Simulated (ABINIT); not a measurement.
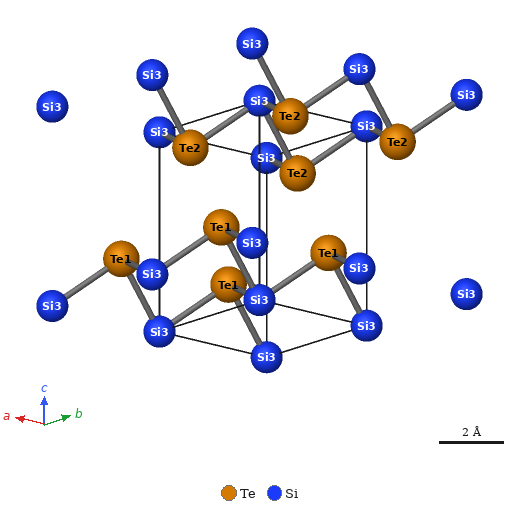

*The structure as given in the input (ball-and-stick view of the cell of the calculation, repeated 2 × 2 × 1, seen at an oblique angle; atoms are numbered from 1 in the order of the input).*

Near neighbours in the crystal (not all of them lie inside the picture): Te has 3 Si at 2.73 Å; Si has 6 Te at 2.73 Å.

**Phonon calculation, with input and output: SiTe$_{2}$ (part 1 of 2)**

- system: SiTe$_{2}$ (P-3m1, 3 atoms in the cell)
- method: Kohn-Sham DFT of a periodic cell, PBE, JTH PAW PBE v2.0, no spin polarisation (ABINIT 10.8.3)

The structure derives from a Materials Project entry.

**The input**
```
# Datasets
ndtset 2

# Pseudopotentials
pp_dirpath "./"
pseudos "Te.GGA_PBE-JTH.xml, Si.GGA_PBE-JTH.xml"

# Structure
acell 3*1.0 Angstrom
rprim
     3.8007580800     0.0000000000     0.0000000000
    -1.9003790400     3.2915530500     0.0000000000
     0.0000000000     0.0000000000     7.1997123000
ntypat 2
znucl 52 14
natom 3
typat 1 1 2
chkprim 0
chksymtnons 0
tolsym 1.0e-6
xred
            2/3            1/3   0.2262629500
            1/3            2/3   0.7737370500
            0.0            0.0            0.0

# Plane-wave basis
ecut 15.0
pawecutdg 30.0
pawxcdev 0
ecutsm 0.5

# k points
ngkpt 10 10 4
nshiftk 1
shiftk 0.0 0.0 0.5

# Exchange and correlation
ixc 11

# Bands and occupations
nband 16
occopt 3
tsmear 0.00367493

# SCF cycle
nstep 80

# Output
prteig 0
prtebands 0
prtwf 0
prtden 0
prtpot 0

# Dataset 1: ground state
kptopt1 1
tolvrs1 1.0e-11
prtwf1 1
tolwfr1 1.0e-14
nbdbuf1 4
nline1 6

# Dataset 2: response at q = 0 to atomic displacements
rfphon2 1
rfatpol2 1 3
rfdir2 1 1 1
getwfk2 1
kptopt2 2
nqpt2 1
qpt2 0.0 0.0 0.0
tolvrs2 1.0e-8
```

**File mrgddb.in**
```
merged_DDB
SiTe2
2
runo_DS1_DDB
runo_DS2_DDB
```

**File anaddb.abi**
```
ddb_filepath "merged_DDB"
output_file "anaddb.abo"
outdata_prefix "ana"
asr 1
chneut 0
dipdip 0
dieflag 0
enunit 0
eivec 1
nph1l 1
qph1l 0.0 0.0 0.0 1.0
```

Launched with:
```bash
abinit run.abi > log 2>&1
mrgddb < mrgddb.in > mrgddb.log 2>&1
anaddb anaddb.abi > anaddb.log 2>&1
```

**Log**
```
.Version 10.8.3 of ABINIT
 DATASET    1 : space group P-3 m 1 (#164); Bravais hP (primitive hexag.)
================================================================================
 Values of the parameters that define the memory need for DATASET  1.
     intxc =       0    ionmov =       0      iscf =      17    lmnmax =       8
     lnmax =       4     mgfft =      48  mpssoang =       2    mqgrid =    3355
     natom =       3  nloc_mem =       2    nspden =       1   nspinor =       1
    nsppol =       1      nsym =      12    n1xccc =       1    ntypat =       2
    occopt =       3   xclevel =       2
       mpw =        1700          nfft =       34992          nkpt =          44
 PAW method is used; the additional fine FFT grid is defined by:
   mgfftf=        72    nfftf =     93312
================================================================================
================================================================================

 DATASET    2 : space group P-3 m 1 (#164); Bravais hP (primitive hexag.)
================================================================================
 Values of the parameters that define the memory need for DATASET  2 (RF).
     intxc =       0      iscf =       7    lmnmax =       8     lnmax =       4
     mgfft =      48  mpssoang =       2    mqgrid =    3001     natom =       3
  nloc_mem =       2    nspden =       1   nspinor =       1    nsppol =       1
      nsym =      12    n1xccc =       1    ntypat =       2    occopt =       3
   xclevel =       2
      nfft =       34992          nkpt =         200
================================================================================
================================================================================

--------------------------------------------------------------------------------
------------- Echo of variables that govern the present computation ------------
--------------------------------------------------------------------------------
 -outvars: echo values of preprocessed input variables --------
            acell      1.8897261259E+00  1.8897261259E+00  1.8897261259E+00 Bohr
              amu      1.27600000E+02  2.80855000E+01
          chkprim           0
      chksymtnons           0
             ecut      1.50000000E+01 Hartree
           ecutsm      5.00000000E-01 Hartree
           getwfk1          0
           getwfk2          1
             iscf1         17
             iscf2          7
              ixc          11
           jdtset        1    2
                       outvar_i_n : Printing only first  50 k-points.
           kptopt1          1
           kptopt2          2
         kptrlatt       10    0    0      0   10    0      0    0    4
          kptrlen      5.44219377E+01
            natom           3
            nband1         16
            nband2         16
           nbdbuf1          4
           nbdbuf2          2
           ndtset           2
            ngfft          27      27      48
          ngfftdg          36      36      72
             nkpt1         44
             nkpt2        200
            nline1          6
            nline2          4
             nqpt1          0
             nqpt2          1
            nstep          80
             nsym          12
           ntypat           2
                       prtocc : prtvol=0, do not print more k-points.
           occopt           3
        optdriver1          0
        optdriver2          1
        pawecutdg      3.00000000E+01 Hartree
         pawxcdev           0
           prtden           0
        prtebands           0
           prteig           0
            prtwf1          1
            prtwf2          0
           rfphon1          0
           rfphon2          1
            rprim      3.8007580800E+00  0.0000000000E+00  0.0000000000E+00
                      -1.9003790400E+00  3.2915530500E+00  0.0000000000E+00
                       0.0000000000E+00  0.0000000000E+00  7.1997123000E+00
           shiftk      0.00000000E+00  0.00000000E+00  5.00000000E-01
          spgroup         164
           tolsym      1.00000000E-06
           tolvrs1     1.00000000E-11
           tolvrs2     1.00000000E-08
           tolwfr1     1.00000000E-14
           tolwfr2     0.00000000E+00
           tsmear      3.67493000E-03 Hartree
            typat      1  1  2
           useylm           1
                       outvars : Printing only first  50 k-points.
           xangst      1.9003790400E+00  1.0971843500E+00  1.6290281441E+00
                       1.1035720674E-16  2.1943687000E+00  5.5706841559E+00
                       0.0000000000E+00  0.0000000000E+00  0.0000000000E+00
            xcart      3.5911959210E+00  2.0733779311E+00  3.0784170438E+00
                       2.0854489676E-16  4.1467558623E+00  1.0527067388E+01
                       0.0000000000E+00  0.0000000000E+00  0.0000000000E+00
             xred      6.6666666667E-01  3.3333333333E-01  2.2626295000E-01
                       3.3333333333E-01  6.6666666667E-01  7.7373705000E-01
                       0.0000000000E+00  0.0000000000E+00  0.0000000000E+00
            znucl       52.00000   14.00000

================================================================================

 chkinp: Checking input parameters for consistency, jdtset=   1.

 chkinp: Checking input parameters for consistency, jdtset=   2.

================================================================================
== DATASET  1 ==================================================================

--- !DatasetInfo
iteration_state: {dtset: 1, }
dimensions: {natom: 3, nkpt: 44, mband: 16, nsppol: 1, nspinor: 1, nspden: 1, mpw: 1700, }
cutoff_energies: {ecut:  15.0, pawecutdg:  30.0, }
electrons: {nelect:   1.60000000E+01, charge:   0.00000000E+00, occopt:   3.00000000E+00, tsmear:   3.67493000E-03, }
meta: {optdriver: 0, ionmov: 0, optcell: 0, iscf: 17, paral_kgb: 0, }
...

 Exchange-correlation functional for the present dataset will be:
  GGA: Perdew-Burke-Ernzerhof functional - ixc=11
  J.P.Perdew, K.Burke, M.Ernzerhof, PRL 77, 3865 (1996)

 Real(R)+Recip(G) space primitive vectors, cartesian coordinates (Bohr,Bohr^-1):
 R(1)=  7.1823918  0.0000000  0.0000000  G(1)=  0.1392294  0.0803841  0.0000000
 R(2)= -3.5911959  6.2201338  0.0000000  G(2)=  0.0000000  0.1607682  0.0000000
 R(3)=  0.0000000  0.0000000 13.6054844  G(3)=  0.0000000  0.0000000  0.0734998
 Unit cell volume ucvol=  6.0783098E+02 bohr^3
 Angles (23,13,12)=  9.00000000E+01  9.00000000E+01  1.20000000E+02 degrees

 Coarse grid specifications (used for wave-functions):

 getcut: wavevector=  0.0000  0.0000  0.0000  ngfft=  27  27  48
         ecut(hartree)=     15.000   => boxcut(ratio)=   2.02356

 Fine grid specifications (used for densities):

 getcut: wavevector=  0.0000  0.0000  0.0000  ngfft=  36  36  72
         ecut(hartree)=     30.000   => boxcut(ratio)=   2.03286

--- Pseudopotential description ------------------------------------------------
- pspini: atom type   1  psp file is ./Te.GGA_PBE-JTH.xml
 Pseudopotential format is: paw10
 basis_size (lnmax)=  4 (lmn_size=  8), orbitals=   0   0   1   1
 Spheres core radius: rc_sph= 2.31107438
 Shapefunction is SIN type: shapef(r)=[sin(pi*r/rshp)/(pi*r/rshp)]**2
 Radius for shape functions =  2.10488624
 Compensation charge density is not taken into account in XC energy/potential

- pspini: atom type   2  psp file is ./Si.GGA_PBE-JTH.xml
 Pseudopotential format is: paw10
 basis_size (lnmax)=  4 (lmn_size=  8), orbitals=   0   0   1   1
 Spheres core radius: rc_sph= 1.90944987
 Shapefunction is BESSEL type: shapef(r,l)=aa(1,l)*jl(q(1,l)*r)+aa(2,l)*jl(q(2,l)*r)
 Radius for shape functions =  1.60149249
 Compensation charge density is not taken into account in XC energy/potential

   3.60097952E+03                                ecore*ucvol(ha*bohr**3)
--------------------------------------------------------------------------------

================================================================================

--- !BeginCycle
iteration_state: {dtset: 1, }
solver: {iscf: 17, nstep: 80, nline: 6, wfoptalg: 10, }
tolerances: {tolwfr: 1.00E-14, tolvrs: 1.00E-11, }
...

     iter   Etot(hartree)      deltaE(h)  residm     nres2
 ETOT  1  -20.519137868696    -2.052E+01 9.057E-02 1.077E+00
 ETOT  2  -20.625255142641    -1.061E-01 1.730E-04 1.809E-01
 ETOT  3  -20.624137462224     1.118E-03 1.767E-05 3.245E-02
 ETOT  4  -20.623902719168     2.347E-04 1.361E-05 9.674E-04
 ETOT  5  -20.623917165845    -1.445E-05 7.119E-07 3.852E-04
 ETOT  6  -20.623922163395    -4.998E-06 1.756E-07 5.427E-05
 ETOT  7  -20.623923726468    -1.563E-06 5.463E-08 1.436E-05
 ETOT  8  -20.623924368620    -6.422E-07 1.659E-08 4.892E-07
 ETOT  9  -20.623924401155    -3.253E-08 5.009E-09 2.183E-07
 ETOT 10  -20.623924403357    -2.202E-09 3.881E-10 4.668E-08
 ETOT 11  -20.623924403329     2.743E-11 9.436E-11 1.705E-09
 ETOT 12  -20.623924403342    -1.246E-11 1.966E-11 1.779E-10
 ETOT 13  -20.623924403346    -4.089E-12 1.779E-12 1.923E-11
 ETOT 14  -20.623924403347    -7.709E-13 6.171E-13 1.711E-12
 ETOT 15  -20.623924403347    -2.025E-13 6.440E-14 1.166E-13
 ETOT 16  -20.623924403347    -6.750E-14 3.112E-14 1.658E-14
 ETOT 17  -20.623924403347    -1.137E-13 9.933E-15 7.005E-16

 At SCF step   17  max residual=  9.93E-15 < tolwfr=  1.00E-14 AND nres2   =  7.00E-16 < tolvrs=  1.00E-11 =>converged.

 Cartesian components of stress tensor (hartree/bohr^3)
  sigma(1 1)= -4.47667011E-07  sigma(3 2)=  0.00000000E+00
  sigma(2 2)= -4.47661569E-07  sigma(3 1)=  0.00000000E+00
  sigma(3 3)= -5.46245255E-06  sigma(2 1)=  0.00000000E+00

--- !ResultsGS
iteration_state: {dtset: 1, }
comment   : Summary of ground state results
lattice_vectors:
- [  7.1823918,   0.0000000,   0.0000000, ]
- [ -3.5911959,   6.2201338,   0.0000000, ]
- [  0.0000000,   0.0000000,  13.6054844, ]
lattice_lengths: [   7.18239,    7.18239,   13.60548, ]
lattice_angles: [ 90.000,  90.000, 120.000, ] # degrees, (23, 13, 12)
lattice_volume:   6.0783098E+02
convergence: {deltae: -1.137E-13, res2:  7.005E-16, residm:  9.933E-15, diffor: null, }
etotal    :  -2.06239244E+01
entropy   :   0.00000000E+00
fermie    :  -1.66202761E-01
cartesian_stress_tensor: # hartree/bohr^3
- [ -4.47667011E-07,   0.00000000E+00,   0.00000000E+00, ]
- [  0.00000000E+00,  -4.47661569E-07,   0.00000000E+00, ]
- [  0.00000000E+00,   0.00000000E+00,  -5.46245255E-06, ]
pressure_GPa:   6.2351E-02
xred      :
- [  6.6667E-01,   3.3333E-01,   2.2626E-01, Te]
- [  3.3333E-01,   6.6667E-01,   7.7374E-01, Te]
- [  0.0000E+00,   0.0000E+00,   0.0000E+00, Si]
cartesian_forces: # hartree/bohr
- [  2.79921853E-27,   3.92488610E-27,   2.41733235E-05, ]
- [ -7.99776723E-28,  -3.69401045E-27,  -2.41733235E-05, ]
- [ -1.99944181E-27,  -2.30875653E-28,  -0.00000000E+00, ]
force_length_stats: {min:   2.01272728E-27, max:   2.41733235E-05, mean:   1.61155490E-05, }
...

 Integrated electronic density in atomic spheres:
 ------------------------------------------------
 Atom  Sphere_radius  Integrated_density
    1        2.31107          3.12494979
    2        2.31107          3.12494979
    3        1.90945          1.37364101

================================================================================

 ----iterations are completed or convergence reached----

 Mean square residual over all n,k,spin=   51.327E-16; max=  99.332E-16
 reduced coordinates (array xred) for    3 atoms
       0.666666666667      0.333333333333      0.226262950000
       0.333333333333      0.666666666667      0.773737050000
       0.000000000000      0.000000000000      0.000000000000
 rms dE/dt=  1.5504E-04; max dE/dt=  3.2889E-04; dE/dt below (all hartree)
    1      -0.000000000000     -0.000000000000     -0.000328889777
    2      -0.000000000000      0.000000000000      0.000328889777
    3       0.000000000000      0.000000000000      0.000000000000

 cartesian coordinates (angstrom) at end:
    1      1.90037904000000     1.09718435000000     1.62902814414928
    2      0.00000000000000     2.19436870000000     5.57068415585071
    3      0.00000000000000     0.00000000000000     0.00000000000000

 cartesian forces (hartree/bohr) at end:
    1      0.00000000000000     0.00000000000000     0.00002417332351
    2     -0.00000000000000    -0.00000000000000    -0.00002417332351
    3     -0.00000000000000    -0.00000000000000    -0.00000000000000
 frms,max,avg= 1.1395414E-05 2.4173324E-05   0.000E+00  0.000E+00  0.000E+00 h/b

 cartesian forces (eV/Angstrom) at end:
    1      0.00000000000000     0.00000000000000     0.00124304227373
    2     -0.00000000000000    -0.00000000000000    -0.00124304227373
    3     -0.00000000000000    -0.00000000000000    -0.00000000000000
 frms,max,avg= 5.8597575E-04 1.2430423E-03   0.000E+00  0.000E+00  0.000E+00 e/A
 length scales=  1.889726125908  1.889726125908  1.889726125908 bohr
              =  1.000000000000  1.000000000000  1.000000000000 angstroms
 Fermi (or HOMO) energy (hartree) =  -0.16620   Average Vxc (hartree)=  -0.33065
 Eigenvalues (hartree) for nkpt=  44  k points:
 kpt#   1, nband= 16, wtk=  0.00500, kpt=  0.0000  0.0000  0.1250 (reduced coord)
  -0.65690   -0.58975   -0.39970   -0.21762   -0.18777   -0.18777   -0.16725   -0.16725
  -0.12584   -0.05095   -0.04594   -0.04594    0.02025    0.08651    0.08651    0.12973
      occupation numbers for kpt#   1
   2.00000    2.00000    2.00000    2.00000    1.99436    1.99436    1.14201    1.14201
   0.00003    0.00000    0.00000    0.00000    0.00000    0.00000    0.00000    0.00000
 prteigrs : prtvol=0 or 1, do not print more k-points.

--- !EnergyTerms
iteration_state     : {dtset: 1, }
comment             : Components of total free energy in Hartree
kinetic             :  6.36406644044145E+00
hartree             :  2.92097136703719E+00
xc                  : -1.05165377441431E+01
Ewald energy        : -1.89857858882790E+01
psp_core            :  5.92431061350059E+00
local_psp           : -5.55400451381208E+00
PAW spherical_terms : -7.75480012080140E-01
internal            : -2.06224597373351E+01
'-kT*entropy'       : -1.46468308342944E-03
total_energy        : -2.06239244204185E+01
total_energy_eV     : -5.61205573311927E+02
...

--- !EnergyTermsDC
iteration_state     : {dtset: 1, }
comment             : '"Double-counting" decomposition of free energy'
band_energy         : -5.74839980222865E+00
Ewald energy        : -1.89857858882790E+01
psp_core            :  5.92431061350059E+00
xc_dc               : -5.71522778054752E+00
PAW spherical_terms :  3.90264313729099E+00
internal            : -2.06224597202636E+01
'-kT*entropy'       : -1.46468308342944E-03
total_energy_dc     : -2.06239244033470E+01
total_energy_dc_eV  : -5.61205572847389E+02
...
```
